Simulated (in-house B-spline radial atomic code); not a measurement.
# U⁸⁺: binding energies from hole states

Aim: binding energies of the shells of U⁸⁺, from runs with electrons taken out, set against the orbital energies of the parent.

Method: Dirac-Hartree-Fock, average of configuration, Fermi nucleus, basis-set limit. Code: in-house B-spline radial atomic code version 1.

## (1) What is computed

- element: uranium (Z = 92)
- charge: +8
- electrons: 84
- configuration: [Xe] 4f14 5d10 6s2 6p4
- Hamiltonian: Dirac-Coulomb
- nucleus: Fermi, rms radius 5.857 fm

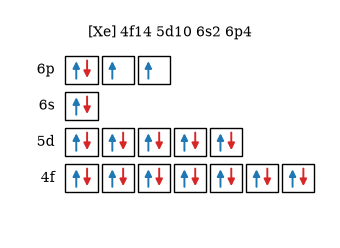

Occupation of the outer shells (arrows by Hund's rule).

The boxes draw the filling by Hund's rule, which heavy ions in jj coupling don't follow; these runs average over all states of the configuration.

Settings of the run:

```ini
Z = 92
electrons = 84.0
configuration = [Xe] 4f14 5d10 6s2 6p4
hamiltonian = dirac
method = hf
spin_polarised = False
nucleus = fermi
rms_radius = 5.8571
mass_number = 238
atomic_mass = 238.050786936
speed_of_light = 137.035999084
```

The reference is known from an earlier run: -28038.722876 hartree in all. Up to eight levels, counted from the top:

| orbital | occupation | energy (eV) | <r> (bohr) |
| --- | --- | --- | --- |
| 5s1/2 | 2 | -450.89 | 0.6690 |
| 5p1/2 | 2 | -383.17 | 0.6961 |
| 5p3/2 | 4 | -327.00 | 0.7685 |
| 5d3/2 | 4 | -223.24 | 0.8509 |
| 5d5/2 | 6 | -214.55 | 0.8761 |
| 6s1/2 | 2 | -152.15 | 1.380 |
| 6p1/2 | 1.33333 | -129.23 | 1.479 |
| 6p3/2 | 2.66667 | -116.19 | 1.618 |

## (2) The 1s hole

Settings: those of step 1 with these lines changed.

```diff
@@ -1,4 +1,4 @@
 Z = 92
-electrons = 84.0
-configuration = [Xe] 4f14 5d10 6s2 6p4
+electrons = 83.0
+configuration = 1s1 2s2 2p6 3s2 3p6 3d10 4s2 4p6 4d10 4f14 5s2 5p6 5d10 6s2 6p4
 hamiltonian = dirac
```

Results of the run (chosen fields of its result record, rounded):

```text
{
  "status": "converged",
  "iterations": 10,
  "energy [hartree]": {"total": -23759.3035286, "kinetic": 28507.9631874, "nuclear": -61528.7169834, "coulomb": 9650.188671, "exact_exchange": -388.738403622},
  "breit [hartree]": {"gaunt": 22.50716, "retardation": -2.995156, "frequency_dependence": -0.554296},
  "qed [hartree]": {"self_energy": 21.341, "uehling": -5.1354, "wichmann_kroll": 0.2734058},
  "total_with_corrections [hartree]": -23723.833422,
  "orbitals [hartree, bohr; first row names the columns]": [
    ["name", "occ", "eps", "<r>"],
    ["1s1/2", 1.0, -4346.2027, 0.013633],
    ["2s1/2", 2.0, -827.21902, 0.056025],
    ["2p1/2", 2.0, -802.58658, 0.0452],
    ["2p3/2", 4.0, -656.19054, 0.055412],
    ["3s1/2", 2.0, -216.71989, 0.14552],
    ["3p1/2", 2.0, -204.2024, 0.13631],
    ["3p3/2", 4.0, -170.03948, 0.15458],
    ["3d3/2", 4.0, -148.63563, 0.13327],
    ["3d5/2", 6.0, -141.68871, 0.13872],
    ["4s1/2", 2.0, -60.960435, 0.31573],
    ["4p1/2", 2.0, -55.027891, 0.31315],
    ["4p3/2", 4.0, -45.951826, 0.34798],
    ["4d3/2", 4.0, -36.002223, 0.34415],
    ["4d5/2", 6.0, -34.299533, 0.35483],
    ["4f5/2", 6.0, -21.081814, 0.34355],
    ["4f7/2", 8.0, -20.639309, 0.34879],
    ["5s1/2", 2.0, -17.905119, 0.65666],
    ["5p1/2", 2.0, -15.422036, 0.68005],
    ["5p3/2", 4.0, -13.216827, 0.75081],
    ["5d3/2", 4.0, -9.2803467, 0.82516],
    ["5d5/2", 6.0, -8.929894, 0.84962],
    ["6s1/2", 2.0, -6.3504417, 1.334],
    ["6p1/2", 1.3333, -5.4786506, 1.4193],
    ["6p3/2", 2.6667, -4.9411491, 1.5502]
  ],
  "sum_r [bohr^k]": {"-1": 668.8813, "1": 36.76116, "2": 31.33783},
  "energy_minus_base [hartree]": 4279.41935,
  "energy_minus_base_with_corrections [hartree]": 4252.37193
}
```

It took 1.1 s on 1 thread, shared host.

energy_minus_base is the energy less that of the reference run.

## (3) The 2s hole

Settings: those of step 2 with these lines changed.

```diff
@@ -2,3 +2,3 @@
 electrons = 83.0
-configuration = 1s1 2s2 2p6 3s2 3p6 3d10 4s2 4p6 4d10 4f14 5s2 5p6 5d10 6s2 6p4
+configuration = 1s2 2s1 2p6 3s2 3p6 3d10 4s2 4p6 4d10 4f14 5s2 5p6 5d10 6s2 6p4
 hamiltonian = dirac
```

Main fields:

```text
{
  "status": "converged",
  "iterations": 10,
  "energy [hartree]": {"total": -27230.690526, "kinetic": 33039.2277805, "nuclear": -69640.3849655, "coulomb": 9805.00034752, "exact_exchange": -434.533688464},
  "breit [hartree]": {"gaunt": 39.65804, "retardation": -4.210805, "frequency_dependence": -1.041236},
  "qed [hartree]": {"self_energy": 31.83297, "uehling": -7.921802, "wichmann_kroll": 0.4233138},
  "total_with_corrections [hartree]": -27171.914817,
  "orbitals [hartree, bohr; first row names the columns]": [
    ["name", "occ", "eps", "<r>"],
    ["1s1/2", 2.0, -4300.0483, 0.013658],
    ["2s1/2", 1.0, -822.00263, 0.056499],
    ["2p1/2", 2.0, -792.07105, 0.045636],
    ["2p3/2", 4.0, -649.88199, 0.055777],
    ["3s1/2", 2.0, -215.37751, 0.14603],
    ["3p1/2", 2.0, -202.54736, 0.13711],
    ["3p3/2", 4.0, -169.10882, 0.15518],
    ["3d3/2", 4.0, -148.42974, 0.13358],
    ["3d5/2", 6.0, -141.5711, 0.13897],
    ["4s1/2", 2.0, -60.648227, 0.31679],
    ["4p1/2", 2.0, -54.641293, 0.31461],
    ["4p3/2", 4.0, -45.74547, 0.34908],
    ["4d3/2", 4.0, -35.974854, 0.3446],
    ["4d5/2", 6.0, -34.294527, 0.35515],
    ["4f5/2", 6.0, -21.172081, 0.34305],
    ["4f7/2", 8.0, -20.727794, 0.34828],
    ["5s1/2", 2.0, -17.837894, 0.65858],
    ["5p1/2", 2.0, -15.341466, 0.68276],
    ["5p3/2", 4.0, -13.178312, 0.75268],
    ["5d3/2", 4.0, -9.2846763, 0.82555],
    ["5d5/2", 6.0, -8.938261, 0.8497],
    ["6s1/2", 2.0, -6.3343815, 1.3372],
    ["6p1/2", 1.3333, -5.4599054, 1.424],
    ["6p3/2", 2.6667, -4.9323097, 1.5532]
  ],
  "sum_r [bohr^k]": {"-1": 757.0998, "1": 36.77496, "2": 31.43587},
  "energy_minus_base [hartree]": 808.03235,
  "energy_minus_base_with_corrections [hartree]": 804.290536
}
```

It took 1.1 s on 1 thread, shared host.

## (4) The 2p1/2 hole

In configurations, a minus sign after the shell means j = l − 1/2 and a plus sign j = l + 1/2; the count of electrons follows.

Settings of the run:

```ini
Z = 92
electrons = 83.0
configuration = 1s2 2s2 2p-1 2p+4 3s2 3p6 3d10 4s2 4p6 4d10 4f14 5s2 5p6 5d10 6s2 6p4
hamiltonian = dirac
method = hf
spin_polarised = False
nucleus = fermi
rms_radius = 5.8571
mass_number = 238
atomic_mass = 238.050786936
speed_of_light = 137.035999084
```

Main fields:

```text
{
  "status": "converged",
  "iterations": 10,
  "energy [hartree]": {"total": -27260.6741694, "kinetic": 33087.8700596, "nuclear": -69693.2850304, "coulomb": 9780.27211759, "exact_exchange": -435.531316201},
  "breit [hartree]": {"gaunt": 38.02683, "retardation": -4.033854, "frequency_dependence": -1.018524},
  "qed [hartree]": {"self_energy": 33.70337, "uehling": -8.378999, "wichmann_kroll": 0.4454283},
  "total_with_corrections [hartree]": -27201.8915196,
  "orbitals [hartree, bohr; first row names the columns]": [
    ["name", "occ", "eps", "<r>"],
    ["1s1/2", 2.0, -4305.1179, 0.013647],
    ["2s1/2", 2.0, -821.84177, 0.056305],
    ["2p1/2", 1.0, -795.77033, 0.045785],
    ["2p3/2", 4.0, -652.25467, 0.055682],
    ["3s1/2", 2.0, -215.82842, 0.14595],
    ["3p1/2", 2.0, -202.46661, 0.13696],
    ["3p3/2", 4.0, -169.3837, 0.15501],
    ["3d3/2", 4.0, -148.363, 0.13359],
    ["3d5/2", 6.0, -141.718, 0.13882],
    ["4s1/2", 2.0, -60.748637, 0.31648],
    ["4p1/2", 2.0, -54.624831, 0.31458],
    ["4p3/2", 4.0, -45.80655, 0.34877],
    ["4d3/2", 4.0, -35.955207, 0.34464],
    ["4d5/2", 6.0, -34.323515, 0.35491],
    ["4f5/2", 6.0, -21.150553, 0.34317],
    ["4f7/2", 8.0, -20.708142, 0.34839],
    ["5s1/2", 2.0, -17.860081, 0.658],
    ["5p1/2", 2.0, -15.335107, 0.68283],
    ["5p3/2", 4.0, -13.190544, 0.75212],
    ["5d3/2", 4.0, -9.2784475, 0.8258],
    ["5d5/2", 6.0, -8.9420891, 0.84928],
    ["6s1/2", 2.0, -6.3397483, 1.3362],
    ["6p1/2", 1.3333, -5.4585309, 1.4243],
    ["6p3/2", 2.6667, -4.9350911, 1.5523]
  ],
  "sum_r [bohr^k]": {"-1": 757.684, "1": 36.77274, "2": 31.41441},
  "energy_minus_base [hartree]": 778.048707,
  "energy_minus_base_with_corrections [hartree]": 774.313834
}
```

Run time: 1.1 s. Hardware: 1 thread, shared host.

## (5) The 2p3/2 hole

Settings of the run:

```ini
Z = 92
electrons = 83.0
configuration = 1s2 2s2 2p-2 2p+3 3s2 3p6 3d10 4s2 4p6 4d10 4f14 5s2 5p6 5d10 6s2 6p4
hamiltonian = dirac
method = hf
spin_polarised = False
nucleus = fermi
rms_radius = 5.8571
mass_number = 238
atomic_mass = 238.050786936
speed_of_light = 137.035999084
```

Main fields:

```text
{
  "status": "converged",
  "iterations": 10,
  "energy [hartree]": {"total": -27401.2475878, "kinetic": 33622.9796422, "nuclear": -70391.6221026, "coulomb": 9806.24868315, "exact_exchange": -438.853810626},
  "breit [hartree]": {"gaunt": 39.49044, "retardation": -4.030854, "frequency_dependence": -0.8011477},
  "qed [hartree]": {"self_energy": 33.69415, "uehling": -8.455859, "wichmann_kroll": 0.4502656},
  "total_with_corrections [hartree]": -27340.8630728,
  "orbitals [hartree, bohr; first row names the columns]": [
    ["name", "occ", "eps", "<r>"],
    ["1s1/2", 2.0, -4299.5845, 0.013653],
    ["2s1/2", 2.0, -820.44221, 0.056357],
    ["2p1/2", 2.0, -793.0363, 0.04564],
    ["2p3/2", 3.0, -651.10678, 0.055985],
    ["3s1/2", 2.0, -215.61356, 0.14605],
    ["3p1/2", 2.0, -202.59907, 0.13708],
    ["3p3/2", 4.0, -169.0199, 0.15506],
    ["3d3/2", 4.0, -148.49695, 0.13353],
    ["3d5/2", 6.0, -141.4763, 0.13903],
    ["4s1/2", 2.0, -60.700971, 0.31666],
    ["4p1/2", 2.0, -54.653738, 0.31457],
    ["4p3/2", 4.0, -45.726968, 0.34913],
    ["4d3/2", 4.0, -35.991987, 0.3445],
    ["4d5/2", 6.0, -34.276768, 0.35526],
    ["4f5/2", 6.0, -21.172995, 0.34304],
    ["4f7/2", 8.0, -20.72728, 0.3483],
    ["5s1/2", 2.0, -17.85068, 0.65829],
    ["5p1/2", 2.0, -15.344491, 0.68267],
    ["5p3/2", 4.0, -13.173915, 0.75286],
    ["5d3/2", 4.0, -9.2881931, 0.82532],
    ["5d5/2", 6.0, -8.9347058, 0.84994],
    ["6s1/2", 2.0, -6.3377198, 1.3366],
    ["6p1/2", 1.3333, -5.4605193, 1.4239],
    ["6p3/2", 2.6667, -4.9315355, 1.5534]
  ],
  "sum_r [bohr^k]": {"-1": 765.2756, "1": 36.77564, "2": 31.43568},
  "energy_minus_base [hartree]": 637.475289,
  "energy_minus_base_with_corrections [hartree]": 635.34228
}
```

Run time: 1.1 s. Hardware: 1 thread, shared host.

(Continued in part 2 of 2.)
